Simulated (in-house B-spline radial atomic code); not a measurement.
# Os⁹⁺: excited configurations

Wanted: excitation energies of Os⁹⁺ as differences of total energies (ΔSCF).

The numbers are computed with in-house B-spline radial atomic code version 1 (Dirac-Hartree-Fock, average of configuration, Fermi nucleus, basis-set limit), except any that are marked as measured or tabulated.

**1. The system**

| Quantity | Value |
| --- | --- |
| element | osmium (Z = 76) |
| charge | +9 |
| electrons | 67 |
| configuration | [Kr] 4d10 4f14 5s2 5p5 |
| Hamiltonian | Dirac-Coulomb |
| nucleus | Fermi, rms radius 5.413 fm |

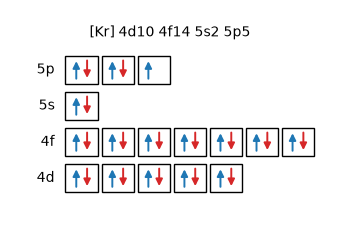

Occupation of the outer shells (arrows by Hund's rule).

The boxes draw the filling by Hund's rule, which heavy ions in jj coupling don't follow; these runs average over all states of the configuration.

Input settings:

```ini
Z = 76
electrons = 67.0
configuration = [Kr] 4d10 4f14 5s2 5p5
hamiltonian = dirac
method = hf
spin_polarised = False
nucleus = fermi
rms_radius = 5.4126
mass_number = 192
atomic_mass = 191.961478765
speed_of_light = 137.035999084
```

From the earlier run of the reference: total energy -17250.173864 hartree. Levels, eight at most:

```csv
orbital,occupation,energy (eV),<r> (bohr)
4p3/2,4,-641.43,0.4683
4d3/2,4,-460.29,0.4817
4d5/2,6,-445.11,0.4926
5s1/2,2,-240.76,0.9766
4f5/2,6,-214.02,0.5361
4f7/2,8,-211.03,0.5431
5p1/2,1.66667,-202.32,1.038
5p3/2,3.33333,-187.47,1.107
```

**2. Configuration [Kr] 4d10 4f13 5s2 5p5 5d1**

Changes to the settings of step 1:

```diff
@@ -2,3 +2,3 @@
 electrons = 67.0
-configuration = [Kr] 4d10 4f14 5s2 5p5
+configuration = [Kr] 4d10 4f13 5s2 5p5 5d1
 hamiltonian = dirac
```

Results of the run (chosen fields of its result record, rounded):

```text
{
  "status": "converged",
  "scf [iteration, energy, orbital gradient]": [
    [1, -17212.4273453, 1.06],
    [2, -17231.2633776, 1.26],
    [3, -17247.0785137, 0.201],
    [4, -17247.6270938, 0.0666],
    [5, -17247.6580426, 0.0155],
    [6, -17247.6606832, 0.0105],
    [7, -17247.6617679, 0.000698],
    [8, -17247.6617712, 0.000138],
    [9, -17247.6617714, 2.38e-06],
    [10, -17247.6617714, 6.95e-08]
  ],
  "energy [hartree]": {"total": -17247.6617714, "kinetic": 19566.4565304, "nuclear": -42834.3449366, "coulomb": 6346.74791851, "exact_exchange": -326.521283648},
  "breit [hartree]": {"gaunt": 21.12753, "retardation": -2.239117, "frequency_dependence": -0.3826443},
  "qed [hartree]": {"self_energy": 15.53063, "uehling": -3.004661, "wichmann_kroll": 0.1241501},
  "recoil [hartree]": 0.03022233,
  "total_with_corrections [hartree]": -17216.4756575,
  "orbitals [hartree, bohr; first row names the columns]": [
    ["name", "occ", "eps", "<r>"],
    ["1s1/2", 2.0, -2738.1902, 0.017735],
    ["2s1/2", 2.0, -486.84831, 0.074215],
    ["2p1/2", 2.0, -465.35665, 0.061382],
    ["2p3/2", 4.0, -408.98043, 0.069533],
    ["3s1/2", 2.0, -120.13202, 0.19294],
    ["3p1/2", 2.0, -110.56882, 0.18335],
    ["3p3/2", 4.0, -98.091276, 0.19827],
    ["3d3/2", 4.0, -82.296248, 0.17351],
    ["3d5/2", 6.0, -79.621338, 0.17809],
    ["4s1/2", 2.0, -31.103498, 0.4307],
    ["4p1/2", 2.0, -27.040475, 0.4354],
    ["4p3/2", 4.0, -24.056577, 0.46667],
    ["4d3/2", 4.0, -17.376579, 0.47888],
    ["4d5/2", 6.0, -16.813224, 0.48959],
    ["4f5/2", 5.5714, -8.3357424, 0.52588],
    ["4f7/2", 7.4286, -8.2235619, 0.53236],
    ["5s1/2", 2.0, -9.0805742, 0.96523],
    ["5p1/2", 1.6667, -7.6519504, 1.0243],
    ["5p3/2", 3.3333, -7.0844662, 1.0913],
    ["5d3/2", 0.4, -5.1285879, 1.273],
    ["5d5/2", 0.6, -5.0522061, 1.2958]
  ],
  "sum_r [bohr^k]": {"-1": 563.6451, "1": 27.79148, "2": 20.02695},
  "energy_minus_base [hartree]": 2.51209285,
  "energy_minus_base_with_corrections [hartree]": 2.51984636
}
```

Wall time 2.1 s (1 thread, shared host).

energy_minus_base is the energy less that of the reference run.

**3. Configuration [Kr] 4d10 4f14 5s2 5p4 8d1**

Changes to the settings of step 2:

```diff
@@ -2,3 +2,3 @@
 electrons = 67.0
-configuration = [Kr] 4d10 4f13 5s2 5p5 5d1
+configuration = [Kr] 4d10 4f14 5s2 5p4 8d1
 hamiltonian = dirac
```

Result record:

```text
{
  "status": "converged",
  "scf [iteration, energy, orbital gradient]": [
    [1, -17210.2951899, 1.11],
    [2, -17228.1775558, 1.25],
    [3, -17243.8688508, 0.198],
    [4, -17244.3459621, 0.0673],
    [5, -17244.3728095, 0.0135],
    [6, -17244.3745904, 0.00966],
    [7, -17244.3755253, 0.000461],
    [8, -17244.3755271, 0.00014],
    [9, -17244.3755272, 3.08e-06],
    [10, -17244.3755272, 5.91e-08]
  ],
  "energy [hartree]": {"total": -17244.3755272, "kinetic": 19561.9110527, "nuclear": -42814.8826953, "coulomb": 6336.07465821, "exact_exchange": -327.47854287},
  "breit [hartree]": {"gaunt": 21.11053, "retardation": -2.236257, "frequency_dependence": -0.3821418},
  "qed [hartree]": {"self_energy": 15.52884, "uehling": -3.004533, "wichmann_kroll": 0.1241441},
  "recoil [hartree]": 0.03020292,
  "total_with_corrections [hartree]": -17213.204743,
  "orbitals [hartree, bohr; first row names the columns]": [
    ["name", "occ", "eps", "<r>"],
    ["1s1/2", 2.0, -2738.4308, 0.017734],
    ["2s1/2", 2.0, -487.01914, 0.07421],
    ["2p1/2", 2.0, -465.54032, 0.061378],
    ["2p3/2", 4.0, -409.15459, 0.069527],
    ["3s1/2", 2.0, -120.21666, 0.19292],
    ["3p1/2", 2.0, -110.65769, 0.18334],
    ["3p3/2", 4.0, -98.176477, 0.19827],
    ["3d3/2", 4.0, -82.396855, 0.1735],
    ["3d5/2", 6.0, -79.719517, 0.17809],
    ["4s1/2", 2.0, -31.244078, 0.43167],
    ["4p1/2", 2.0, -27.187286, 0.43664],
    ["4p3/2", 4.0, -24.223005, 0.4682],
    ["4d3/2", 4.0, -17.570339, 0.48112],
    ["4d5/2", 6.0, -17.01248, 0.49204],
    ["4f5/2", 6.0, -8.5145017, 0.53315],
    ["4f7/2", 8.0, -8.4047804, 0.54],
    ["5s1/2", 2.0, -9.3533199, 0.96721],
    ["5p1/2", 1.3333, -7.9807045, 1.0256],
    ["5p3/2", 2.6667, -7.4208691, 1.0913],
    ["8d3/2", 0.4, -1.2536803, 5.735],
    ["8d5/2", 0.6, -1.2453443, 5.775]
  ],
  "sum_r [bohr^k]": {"-1": 563.389, "1": 31.86908, "2": 54.47613},
  "energy_minus_base [hartree]": 5.79833702,
  "energy_minus_base_with_corrections [hartree]": 5.79076086
}
```

Wall time 2 s (1 thread, shared host).

**4. Run with [Kr] 4d10 4f13 5s2 5p5 7p1**

Changes to the settings of step 3:

```diff
@@ -2,3 +2,3 @@
 electrons = 67.0
-configuration = [Kr] 4d10 4f14 5s2 5p4 8d1
+configuration = [Kr] 4d10 4f13 5s2 5p5 7p1
 hamiltonian = dirac
```

Result record:

```text
{
  "status": "converged",
  "scf [iteration, energy, orbital gradient]": [
    [1, -17208.9122198, 1.07],
    [2, -17229.3228735, 1.26],
    [3, -17244.160201, 0.205],
    [4, -17244.7225214, 0.0706],
    [5, -17244.7513616, 0.0188],
    [6, -17244.7549026, 0.0108],
    [7, -17244.7560024, 0.000639],
    [8, -17244.756005, 0.000123],
    [9, -17244.7560052, 2.16e-06],
    [10, -17244.7560052, 4.81e-08]
  ],
  "energy [hartree]": {"total": -17244.7560052, "kinetic": 19563.7709488, "nuclear": -42800.4981471, "coulomb": 6318.17713303, "exact_exchange": -326.20593988},
  "breit [hartree]": {"gaunt": 21.12754, "retardation": -2.239054, "frequency_dependence": -0.3827581},
  "qed [hartree]": {"self_energy": 15.53136, "uehling": -3.004766, "wichmann_kroll": 0.1241546},
  "recoil [hartree]": 0.03022267,
  "total_with_corrections [hartree]": -17213.5693102,
  "orbitals [hartree, bohr; first row names the columns]": [
    ["name", "occ", "eps", "<r>"],
    ["1s1/2", 2.0, -2738.6416, 0.017735],
    ["2s1/2", 2.0, -487.30429, 0.074215],
    ["2p1/2", 2.0, -465.81273, 0.061382],
    ["2p3/2", 4.0, -409.43634, 0.069532],
    ["3s1/2", 2.0, -120.57571, 0.19293],
    ["3p1/2", 2.0, -111.0135, 0.18334],
    ["3p3/2", 4.0, -98.534763, 0.19826],
    ["3d3/2", 4.0, -82.740624, 0.1735],
    ["3d5/2", 6.0, -80.065361, 0.17809],
    ["4s1/2", 2.0, -31.535938, 0.43063],
    ["4p1/2", 2.0, -27.472079, 0.43533],
    ["4p3/2", 4.0, -24.48754, 0.46657],
    ["4d3/2", 4.0, -17.803438, 0.47872],
    ["4d5/2", 6.0, -17.239753, 0.48941],
    ["4f5/2", 5.5714, -8.7619989, 0.52433],
    ["4f7/2", 7.4286, -8.6496016, 0.53074],
    ["5s1/2", 2.0, -9.4546213, 0.95881],
    ["5p1/2", 1.6667, -8.0046792, 1.0151],
    ["5p3/2", 3.3333, -7.4241219, 1.0801],
    ["7p1/2", 0.33333, -2.2129313, 3.3488],
    ["7p3/2", 0.66667, -2.1383592, 3.4682]
  ],
  "sum_r [bohr^k]": {"-1": 563.1997, "1": 29.84443, "2": 31.02462},
  "energy_minus_base [hartree]": 5.41785909,
  "energy_minus_base_with_corrections [hartree]": 5.42619373
}
```

It took 2.2 s on 1 thread, shared host.

**5. Configuration [Xe] 4f13**

Changes to the settings of step 4:

```diff
@@ -2,3 +2,3 @@
 electrons = 67.0
-configuration = [Kr] 4d10 4f13 5s2 5p5 7p1
+configuration = [Xe] 4f13
 hamiltonian = dirac
```

Result record:

```text
{
  "status": "converged",
  "scf [iteration, energy, orbital gradient]": [
    [1, -17214.9584677, 1.05],
    [2, -17234.0862487, 1.04],
    [3, -17249.170597, 0.203],
    [4, -17249.7274615, 0.0686],
    [5, -17249.7581942, 0.0167],
    [6, -17249.761294, 0.00989],
    [7, -17249.7624888, 0.000897],
    [8, -17249.762495, 0.00015],
    [9, -17249.7624952, 2.49e-06],
    [10, -17249.7624952, 5.73e-08]
  ],
  "energy [hartree]": {"total": -17249.7624952, "kinetic": 19569.2008448, "nuclear": -42846.0268066, "coulomb": 6354.56246852, "exact_exchange": -327.499001904},
  "breit [hartree]": {"gaunt": 21.13537, "retardation": -2.24027, "frequency_dependence": -0.3830262},
  "qed [hartree]": {"self_energy": 15.53139, "uehling": -3.004683, "wichmann_kroll": 0.1241518},
  "recoil [hartree]": 0.03022586,
  "total_with_corrections [hartree]": -17218.5693307,
  "orbitals [hartree, bohr; first row names the columns]": [
    ["name", "occ", "eps", "<r>"],
    ["1s1/2", 2.0, -2738.0465, 0.017735],
    ["2s1/2", 2.0, -486.73267, 0.074216],
    ["2p1/2", 2.0, -465.2383, 0.061383],
    ["2p3/2", 4.0, -408.86436, 0.069533],
    ["3s1/2", 2.0, -120.02524, 0.19294],
    ["3p1/2", 2.0, -110.46355, 0.18334],
    ["3p3/2", 4.0, -97.985778, 0.19826],
    ["3d3/2", 4.0, -82.186775, 0.17351],
    ["3d5/2", 6.0, -79.511923, 0.1781],
    ["4s1/2", 2.0, -31.000138, 0.43069],
    ["4p1/2", 2.0, -26.938932, 0.43503],
    ["4p3/2", 4.0, -23.955357, 0.4662],
    ["4d3/2", 4.0, -17.267868, 0.47923],
    ["4d5/2", 6.0, -16.704451, 0.48994],
    ["5s1/2", 2.0, -9.0645061, 0.96763],
    ["5p1/2", 2.0, -7.5736449, 1.0274],
    ["5p3/2", 4.0, -7.0061485, 1.0953],
    ["4f5/2", 5.5714, -8.2310214, 0.52681],
    ["4f7/2", 7.4286, -8.1186787, 0.53334]
  ],
  "sum_r [bohr^k]": {"-1": 563.7988, "1": 27.61416, "2": 19.52829},
  "energy_minus_base [hartree]": 0.411369046,
  "energy_minus_base_with_corrections [hartree]": 0.426173182
}
```

It took 1.7 s on 1 thread, shared host.

**6. [Kr] 4d10 4f14 5s2 5p4 9p1**

Changes to the settings of step 5:

```diff
@@ -2,3 +2,3 @@
 electrons = 67.0
-configuration = [Xe] 4f13
+configuration = [Kr] 4d10 4f14 5s2 5p4 9p1
 hamiltonian = dirac
```

Result record:

```text
{
  "status": "converged",
  "scf [iteration, energy, orbital gradient]": [
    [1, -17210.0887808, 1.11],
    [2, -17228.2239217, 1.25],
    [3, -17243.677387, 0.199],
    [4, -17244.1638209, 0.0676],
    [5, -17244.1907588, 0.0144],
    [6, -17244.1927132, 0.00999],
    [7, -17244.1937102, 0.000492],
    [8, -17244.1937122, 0.000148],
    [9, -17244.1937124, 3.57e-06],
    [10, -17244.1937124, 6.2e-08]
  ],
  "energy [hartree]": {"total": -17244.1937124, "kinetic": 19561.7627048, "nuclear": -42812.0486143, "coulomb": 6333.56673798, "exact_exchange": -327.474540903},
  "breit [hartree]": {"gaunt": 21.11079, "retardation": -2.236293, "frequency_dependence": -0.3821624},
  "qed [hartree]": {"self_energy": 15.52891, "uehling": -3.004539, "wichmann_kroll": 0.1241443},
  "recoil [hartree]": 0.03020251,
  "total_with_corrections [hartree]": -17213.0226666,
  "orbitals [hartree, bohr; first row names the columns]": [
    ["name", "occ", "eps", "<r>"],
    ["1s1/2", 2.0, -2738.4687, 0.017734],
    ["2s1/2", 2.0, -487.05829, 0.07421],
    ["2p1/2", 2.0, -465.5794, 0.061378],
    ["2p3/2", 4.0, -409.19373, 0.069527],
    ["3s1/2", 2.0, -120.25529, 0.19292],
    ["3p1/2", 2.0, -110.69643, 0.18334],
    ["3p3/2", 4.0, -98.21514, 0.19827],
    ["3d3/2", 4.0, -82.435462, 0.1735],
    ["3d5/2", 6.0, -79.758098, 0.17809],
    ["4s1/2", 2.0, -31.282075, 0.43167],
    ["4p1/2", 2.0, -27.225286, 0.43663],
    ["4p3/2", 4.0, -24.260971, 0.46819],
    ["4d3/2", 4.0, -17.607874, 0.48112],
    ["4d5/2", 6.0, -17.04999, 0.49204],
    ["4f5/2", 6.0, -8.5520642, 0.53309],
    ["4f7/2", 8.0, -8.4423261, 0.53994],
    ["5s1/2", 2.0, -9.3895042, 0.96705],
    ["5p1/2", 1.3333, -8.0165022, 1.0254],
    ["5p3/2", 2.6667, -7.4564258, 1.0911],
    ["9p1/2", 0.33333, -1.0839162, 6.859],
    ["9p3/2", 0.66667, -1.0582932, 7.0272]
  ],
  "sum_r [bohr^k]": {"-1": 563.3517, "1": 33.07891, "2": 71.509},
  "energy_minus_base [hartree]": 5.98015182,
  "energy_minus_base_with_corrections [hartree]": 5.97283732
}
```

Run time: 2.1 s. Hardware: 1 thread, shared host.

**7. Run with [Kr] 4d10 4f14 5s2 5p4 6d1**

Changes to the settings of step 6:

```diff
@@ -2,3 +2,3 @@
 electrons = 67.0
-configuration = [Kr] 4d10 4f14 5s2 5p4 9p1
+configuration = [Kr] 4d10 4f14 5s2 5p4 6d1
 hamiltonian = dirac
```

Result record:

```text
{
  "status": "converged",
  "scf [iteration, energy, orbital gradient]": [
    [1, -17211.9964866, 1.1],
    [2, -17229.4400817, 1.25],
    [3, -17245.3583548, 0.196],
    [4, -17245.8222086, 0.0666],
    [5, -17245.8489838, 0.0128],
    [6, -17245.8505649, 0.00921],
    [7, -17245.8514205, 0.000437],
    [8, -17245.8514221, 0.000138],
    [9, -17245.8514223, 3.19e-06],
    [10, -17245.8514223, 6.79e-08]
  ],
  "energy [hartree]": {"total": -17245.8514223, "kinetic": 19563.3734499, "nuclear": -42833.3494884, "coulomb": 6351.64859937, "exact_exchange": -327.523983098},
  "breit [hartree]": {"gaunt": 21.11105, "retardation": -2.236355, "frequency_dependence": -0.3821332},
  "qed [hartree]": {"self_energy": 15.52873, "uehling": -3.004514, "wichmann_kroll": 0.1241433},
  "recoil [hartree]": 0.0302057,
  "total_with_corrections [hartree]": -17214.6802945,
  "orbitals [hartree, bohr; first row names the columns]": [
    ["name", "occ", "eps", "<r>"],
    ["1s1/2", 2.0, -2738.1869, 0.017734],
    ["2s1/2", 2.0, -486.77595, 0.07421],
    ["2p1/2", 2.0, -465.29686, 0.061378],
    ["2p3/2", 4.0, -408.91137, 0.069527],
    ["3s1/2", 2.0, -119.97779, 0.19293],
    ["3p1/2", 2.0, -110.41854, 0.18335],
    ["3p3/2", 4.0, -97.937704, 0.19827],
    ["3d3/2", 4.0, -82.157519, 0.1735],
    ["3d5/2", 6.0, -79.480306, 0.17809],
    ["4s1/2", 2.0, -31.008937, 0.43169],
    ["4p1/2", 2.0, -26.952358, 0.43666],
    ["4p3/2", 4.0, -23.988376, 0.46823],
    ["4d3/2", 4.0, -17.336413, 0.48118],
    ["4d5/2", 6.0, -16.778694, 0.49211],
    ["4f5/2", 6.0, -8.2810408, 0.53357],
    ["4f7/2", 8.0, -8.1714069, 0.54045],
    ["5s1/2", 2.0, -9.1326297, 0.96826],
    ["5p1/2", 1.3333, -7.7628804, 1.027],
    ["5p3/2", 2.6667, -7.2052792, 1.0931],
    ["6d3/2", 0.4, -2.7417074, 2.516],
    ["6d5/2", 0.6, -2.7141924, 2.5438]
  ],
  "sum_r [bohr^k]": {"-1": 563.632, "1": 28.65829, "2": 24.59514},
  "energy_minus_base [hartree]": 4.32244198,
  "energy_minus_base_with_corrections [hartree]": 4.31520938
}
```

Wall time 2 s (1 thread, shared host).

**8. Energies above the reference**

| net move | configuration | energy above the reference (eV) | with Breit, QED, recoil (eV) | largest <r> (bohr) |
| --- | --- | --- | --- | --- |
| 4f → 5p | [Xe] 4f13 | 11.194 | 11.597 | 1.10 |
| 4f → 5d | [Kr] 4d10 4f13 5s2 5p5 5d1 | 68.358 | 68.569 | 1.30 |
| 5p → 6d | [Kr] 4d10 4f14 5s2 5p4 6d1 | 117.62 | 117.42 | 2.54 |
| 4f → 7p | [Kr] 4d10 4f13 5s2 5p5 7p1 | 147.43 | 147.65 | 3.47 |
| 5p → 8d | [Kr] 4d10 4f14 5s2 5p4 8d1 | 157.78 | 157.57 | 5.78 |
| 5p → 9p | [Kr] 4d10 4f14 5s2 5p4 9p1 | 162.73 | 162.53 | 7.03 |

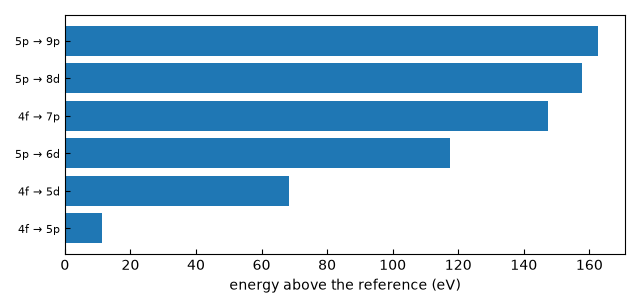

Energy of each configuration above the reference.

Quantum defects of the promoted electron, δ = n − ζ/√(−2ε) with ζ = 10 and ε its orbital energy in hartree:

| promotion | δ |
| --- | --- |
| 5p → 6d | 1.717 |
| 4f → 7p | 2.192 |
| 5p → 8d | 1.672 |
| 5p → 9p | 2.154 |

What this shows: At the bottom stands 4f → 5p (11.194 eV), at the top 5p → 9p (162.73 eV). Of those tabulated, the defect is largest for 7p (2.19) and least for 8d (1.67): low angular momentum penetrates the core, high angular momentum stays outside it. Two partly filled shells share a symmetry and can mix in the average, which may lower the energy, for: 4f → 7p; 5p → 9p. These are averages over configurations, without correlation, not spectroscopic levels.
